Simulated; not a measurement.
# Bands by layer and vacuum level of the (100) face of CsCl-type AlCo (slab Al4Co3), part 2 of 4

Aim: the bands that angle-resolved photoemission would see on the (100) face of CsCl-type AlCo (slab Al4Co3), and the vacuum level.

DFT, LDA, plane-wave PAW, default files, scalar-relativistic.

So far. Step 2 (The crystal that the slab is cut from): At this lattice the functional leaves a pressure of -5.4 GPa, which narrows the bands against the functional's own equilibrium. The starting moments died away, so the state found is non-magnetic. At the Fermi level the DOS is 0.62 states/eV a cell, and on the broadened curves Co 3d holds 77 % of the total there.

## Step 3: Relaxing the atoms

System of this step: Al4Co3. The cell holds 7 atoms: 4 Al and 3 Co. Cell: a = 2.819 Å, b = 2.819 Å, c = 21.458 Å, α = 90.0°, β = 90.0°, γ = 90.0°. It derives from AlCo. How the cell was made: not stoichiometric; both faces alike. Regions: L1, 1 atom (1 Al); L2, 1 atom (1 Co); L3, 1 atom (1 Al); mid, 1 atom (1 Co); rest, 3 atoms (2 Al and 1 Co). Vacuum lies along c.

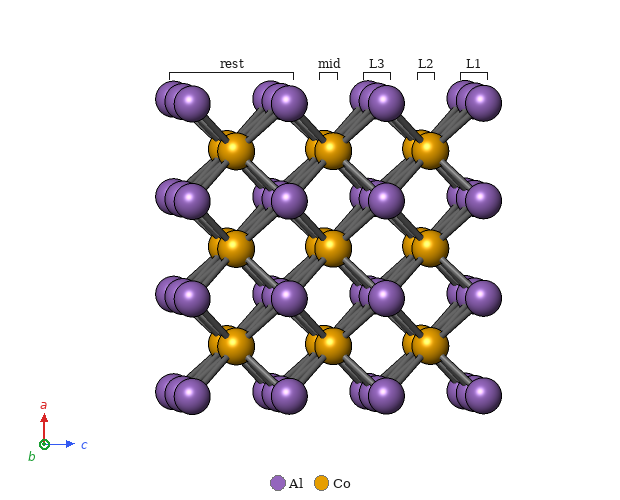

The cell of this step (aluminium purple, cobalt orange). 3×2×1 cells are drawn. Some periodic images of atoms are drawn too.

Levels and vacuum steps follow bond lengths, so the atoms are relaxed first. 3 atoms are held to stand for the bulk.

input.yaml

```yaml
crystal:
  lattice:
    - [2.81940321, 0.0, 0.0]
    - [0.0, 2.81940321, 0.0]
    - [0.0, 0.0, 21.45820963]
  atoms:
    - { symbol: Al, position: [1.0, 1.0, 0.697085632] }
    - { symbol: Co, position: [0.5, 0.5, 0.631390422], spin: 2.0 }
    - { symbol: Al, position: [1.0, 1.0, 0.565695211] }
    - { symbol: Co, position: [0.5, 0.5, 0.5], spin: 2.0 }
    - { symbol: Al, position: [1.0, 1.0, 0.434304789] }
    - { symbol: Co, position: [0.5, 0.5, 0.368609578], spin: 2.0 }
    - { symbol: Al, position: [1.0, 1.0, 0.302914368] }
magnetization:
  spin_polarized: true
kpoints:
  mp_grid: { grid: [10, 10, 1] }
scf:
  occupations: { method: fermi_dirac, width: 0.05 }
  n_extra_bands: 8
hamiltonian:
  xc: lda
  pseudopotentials: { kind: paw }
output:
  forces: true
  write_potential: true
  volumetric_format: []
relax:
  f_tol: 0.03
  max_steps: 45
  constraints: [{ sites: [2, 3, 4] }]
```

Command:

```sh
$ dft run input.yaml --threads 2 --pin off --max-ram 6144MiB --backend cpu --events-out ev --progress --plain --runs-dir out
```

Numbers of over 12 decimals in the logs are rounded to 6 here.

Log:

```text
Warning: the band count 40 (scf.n_extra_bands) hosts the net moment |M| = 6.0000 μB (N_el = 63) but caps the reachable moment at 2·n_bands − N_el = 17.0000 μB, below the 42 bands that the automatic rule leaves for it — a moment growing past the seed, or the majority channel's smearing tail, pins there with fewer empty majority states than that count leaves; raise or omit scf.n_extra_bands unless the cap is intended
[...]
Crystal: 7 atoms, lattice volume = 170.572 Å³
Basis set: ecut = 420 eV, 3379 PW (Γ)
Bands: 40, of which v1, the nominal top of the filled ones, is band 32 counted from 1 (31 counted from 0)
Symmetry: 16 space group operations
[...]
k-points: 21 of 100
[...]
Starting moments: Σ|m| = 6 μB on 3 of 7 sites
[...]
SCF iter   1: F=—  HF=-17238.293253 eV  |F-HF|=—  |Δ(HF+E_count)|=         —  Δρ=4.32e-2 (↑4.32e-2 ↓2.87e-2)  dr2=2.63e1  dr2_m=1.28e0  M=3.596 μB ∫|m|=4.589 μB  β_m=0.30  ethr=3.10e-3  ⟨swp⟩=12.5  Hψ=9669  notcnv=0
[...]
spin=Collinear: LDOS preconditioning applied to the charge; magnetization (m = ρ↑ − ρ↓) channel mixes plain (no charge-response kernel on spin).
SCF iter   2: F=—  HF=-17237.427866 eV  |F-HF|=—  |Δ(HF+E_count)|=   8.65e-1  Δρ=2.79e-2 (↑2.79e-2 ↓2.73e-2)  dr2=5.80e0  dr2_m=1.04e0  M=3.400 μB ∫|m|=4.286 μB  β_m=0.48  ethr=3.10e-3  ⟨swp⟩=4.0  Hψ=3065  notcnv=0  defer=70
[...]
SCF iter  21: F=-17242.276322 eV  HF=-17242.276322 eV  |F-HF|=6.22e-9  |Δ(HF+E_count)|=   2.14e-9  Δρ=1.02e-6 (↑1.02e-6 ↓7.60e-7)  dr2=6.83e-9  dr2_m=6.59e-11  M=0.481 μB ∫|m|=0.545 μB  ethr=1.16e-10  ⟨swp⟩=7.7  Hψ=10300  notcnv=0
SCF 1 converged in 21 iterations: F = -17242.276322 eV  dr2 = 6.83e-9
[...]
relax step   1: F+E_penalty+E_count = -17242.27632196 eV  Δ(F+E_penalty+E_count) = +0.000e0 eV  max|allowed force component| = 6.508e-1 eV/Å  Δτ_max = 0.0000 Å  (21 SCF iters, dr2 threshold 2.25e-5 eV, accepted)
[...]
Starting moments: Σ|m| = 6 μB on 3 of 7 sites; this step starts from the density that it was given
[...]
iter 1 solved again at ethr=1.86e-5 eV; its pass at ethr=3.10e-3 eV (dr2=1.17e-2 eV) is discarded
[...]
SCF iter   7: F=-17242.317187 eV  HF=-17242.317194 eV  |F-HF|=7.56e-6  |Δ(HF+E_count)|=   2.73e-6  Δρ=4.59e-5 (↑4.59e-5 ↓3.43e-5)  dr2=8.20e-6  dr2_m=1.21e-7  M=0.587 μB ∫|m|=0.666 μB  ethr=2.86e-8  ⟨swp⟩=10.0  Hψ=14968  notcnv=0
SCF 2 converged in 7 iterations: F = -17242.317187 eV  dr2 = 8.20e-6
relax step   2: F+E_penalty+E_count = -17242.31718664 eV  Δ(F+E_penalty+E_count) = -4.086e-2 eV  max|allowed force component| = 4.965e-1 eV/Å  Δτ_max = 0.0307 Å  (7 SCF iters, dr2 threshold 2.65e-5 eV, accepted)
SCF iter   1: F=—  HF=-17242.320869 eV  |F-HF|=—  |Δ(HF+E_count)|=         —  Δρ=1.46e-2 (↑1.46e-2 ↓1.28e-2)  dr2=1.33e-1  dr2_m=2.79e-1  M=0.720 μB ∫|m|=0.793 μB  β_m=0.30  ethr=9.22e-4  ⟨swp⟩=6.1  Hψ=4806  notcnv=0  defer=25
[...]
SCF iter   9: F=-17242.358375 eV  HF=-17242.358378 eV  |F-HF|=3.04e-6  |Δ(HF+E_count)|=   4.69e-7  Δρ=2.53e-5 (↑2.53e-5 ↓2.28e-5)  dr2=3.36e-6  dr2_m=4.97e-8  M=0.756 μB ∫|m|=0.853 μB  ethr=2.21e-8  ⟨swp⟩=10.4  Hψ=13360  notcnv=0
SCF 3 converged in 9 iterations: F = -17242.358375 eV  dr2 = 3.36e-6
relax step   3: F+E_penalty+E_count = -17242.35837507 eV  Δ(F+E_penalty+E_count) = -4.119e-2 eV  max|allowed force component| = 6.279e-2 eV/Å  Δτ_max = 0.0572 Å  (9 SCF iters, dr2 threshold 1.54e-5 eV, accepted)
SCF iter   1: F=—  HF=-17242.358147 eV  |F-HF|=—  |Δ(HF+E_count)|=         —  Δρ=2.00e-3 (↑2.00e-3 ↓1.76e-3)  dr2=3.04e-3  dr2_m=5.27e-3  M=0.749 μB ∫|m|=0.846 μB  β_m=0.65  ethr=2.78e-5  ⟨swp⟩=2.9  Hψ=3549  notcnv=0  defer=38
[...]
SCF iter  10: F=-17242.358916 eV  HF=-17242.358916 eV  |F-HF|=2.78e-9  |Δ(HF+E_count)|=   1.68e-9  Δρ=7.60e-7 (↑7.32e-7 ↓7.60e-7)  dr2=3.48e-9  dr2_m=3.32e-11  M=0.752 μB ∫|m|=0.849 μB  ethr=9.01e-12  ⟨swp⟩=6.8  Hψ=10793  notcnv=0
SCF 4 converged in 10 iterations: F = -17242.358916 eV  dr2 = 3.48e-9
relax step   4: F+E_penalty+E_count = -17242.35891586 eV  Δ(F+E_penalty+E_count) = -5.408e-4 eV  max|allowed force component| = 1.867e-3 eV/Å  Δτ_max = 0.0083 Å  (10 SCF iters, accepted)
NSCF: frozen V_eff on 21 k-points
the band table was solved once a step of the walk had ended and its energy, with any forces and stress, was formed, with the checks that follow a solve (8194 applications of the Hamiltonian). They found nothing against the state; the energy, forces and stress were not computed again (output.eigenvalues in the input reference)
WARN: The output density's exchange-correlation potential varies sharply where the density is thin. Do not read a vacuum level from v_tot or v_xc, or from such a field of the output density. On a cell that repeats whose density bears no net charge and no dipole along the vacuum's axis use v_es (v_loc + v_h of the components); under efield.dipole_correction with no amplitude use v_es + v_field, which holds any externa [...]
an SCF from ferrimagnetic starting moments (0.00, -2.00, 0.00, 2.00, 0.00, 2.00, 0.00 Bohr magnetons, atom by atom) was not made, so that it is not known whether that order lies lower: the deck asks for what bars it, or types moments that do (magnetization.spin_polarized, in the input reference, names some of the keys), or the run goes by scf.lower_state_search: light, the default, which as a rule tries one only behi [...]
SCF converged after 10 iterations
Magnetization: 0.7519 μB (31.8759 up, 31.1241 down)
Absolute magnetization: 0.8498 μB (∫|ρ↑−ρ↓|, with the PAW one-centre terms)
[...]
Per-site moments (μB) at R_I (Å): [(0.0044354, 0.976310), (0.309075, 0.976310), (-0.00491163, 1.007191), (0.090324, 1.007191), (-0.00491163, 1.007191), (0.309075, 0.976310), (0.0044354, 0.976310)]
Free energy (F): -17242.358916 eV
[...]
Internal energy: -17242.314026 eV  (E = F + TS)
E sigma→0 (E₀):  -17242.336471 eV
Entropy (-TS):   -0.044890 eV (-6.413 meV/atom)
Fermi energy:    4.737931 eV
[...]
--- Forces (eV/Å), atoms counted from 1 ---
  atom   1  Al     0.00000000     0.00000000     0.00100621
  atom   2  Co     0.00000000     0.00000000     0.00186708
  atom   3  Al     0.00000000     0.00000000    -0.11909916
  atom   4  Co    -0.00000000    -0.00000000     0.00000000
  atom   5  Al     0.00000000     0.00000000     0.11909916
  atom   6  Co     0.00000000     0.00000000    -0.00186708
  atom   7  Al     0.00000000     0.00000000    -0.00100621
  max |Σ_I F_I| component: 3.47e-18 eV/Å
--- Band table (eV; the first three rows and the last of 42) ---
  k-point 0 ↑: bands = [... 28 lower, 3.6544, 3.6583, 3.9787, 4.2693, 4.3378, 5.6761, 7.4213, 8.1502, ... 4 higher]
  k-point 1 ↑: bands = [... 28 lower, 3.5525, 3.6538, 3.8835, 4.3190, 4.4661, 5.8419, 7.5910, 8.3288, ... 4 higher]
  k-point 2 ↑: bands = [... 28 lower, 3.3074, 3.6501, 3.6878, 4.4263, 4.7745, 6.2093, 7.1729, 7.3688, ... 4 higher]
  k-point 20 ↓: bands = [... 28 lower, 4.5509, 4.5580, 4.5768, 5.6575, 5.6575, 7.2125, 7.2804, 7.3256, ... 4 higher]
--- Relaxed structure (4 steps of the walk, 4 accepted, 0 SCFs on fresh bases) ---
  F+E_penalty+E_count = -17242.35891586 eV   max|allowed force component| = 1.867e-3 eV/Å
  atoms:
    - { symbol: Al, position: [1.0, 1.0, 0.693624] }
    - { symbol: Co, position: [0.5, 0.5, 0.634176] }
    - { symbol: Al, position: [1.0, 1.0, 0.565695211] }
    - { symbol: Co, position: [0.5, 0.5, 0.5] }
    - { symbol: Al, position: [1.0, 1.0, 0.434304789] }
    - { symbol: Co, position: [0.5, 0.5, 0.365824] }
    - { symbol: Al, position: [1.0, 1.0, 0.306376] }
```

The job ended after 57 s (2 threads of Arm Neoverse V1, shared host; peak memory 0.55 GiB; 1.8 min of CPU time).

Relaxation path:

```csv
step,energy less that of the first step (eV),largest force component (eV/Å)
1,0.0000,0.6508
2,-0.0409,0.4965
3,-0.0821,0.0628
4,-0.0826,0.0019
```

The run keeps the 16 symmetry operations that it works with, so distortions that break them were not tested.

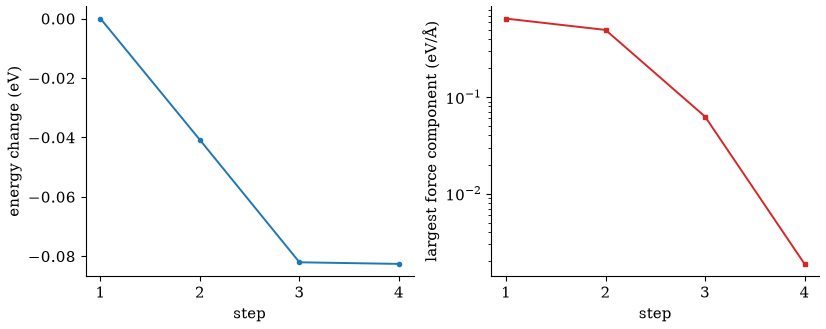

Energy and largest force along the relaxation.

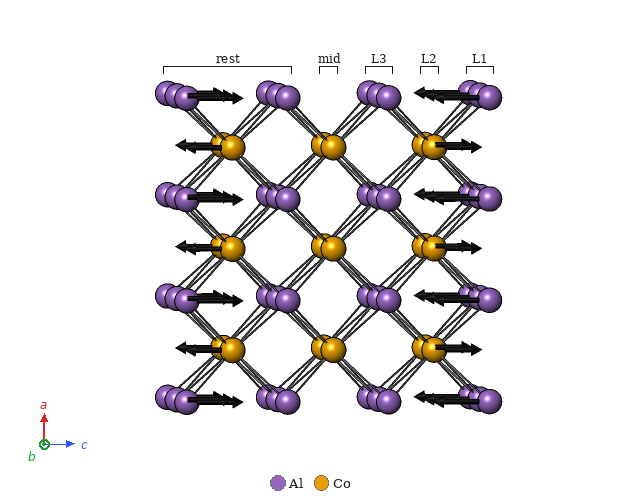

Displacements in the relaxation, exaggerated; the longest in the cell stands for 0.07 Å. 3×2×1 cells are drawn. Some periodic images of atoms are drawn too.

The atoms that moved most (Å):

```csv
atom,dx,dy,dz,length
Al7,0.000,0.000,0.074,0.074
Al1,0.000,0.000,-0.074,0.074
Co2,0.000,0.000,0.060,0.060
Co6,0.000,0.000,-0.060,0.060
```

Numbers from this step:

- free energy: -17242.3589 eV
- energy at zero smearing: -17242.3365 eV
- smearing term TS: 0.04489 eV
- Fermi energy: 4.738 eV
- magnetization: 0.7519 μB
- absolute magnetization: 0.8498 μB
- site moments: 0.004435, 0.3091, -0.004912, 0.09032, -0.004912, 0.3091, 0.004435 μB
- symmetry operations: 16
- work function, upper face: 3.862 eV
- work function, lower face: 3.862 eV

The relaxation ends 12 meV an atom lower, with a largest force component of 0.0019 eV/Å on the free atoms.

(Part 2 of 4 ends here.)

[Logs are printed without paths, hosts, clocks, repeated set-up lines and the standing remarks that a program may print on its own settings, such as how far it seeks lower states.]

[Hosts, paths, dates, database ids (printed as entryN), source tags and the programs' standing remarks are cut or masked in the printed files.]

[Maps of the electrostatic potential energy from the program leave out the sawtooth potential of an applied field or a dipole correction, so their vacuum need not be flat; work functions include it.]
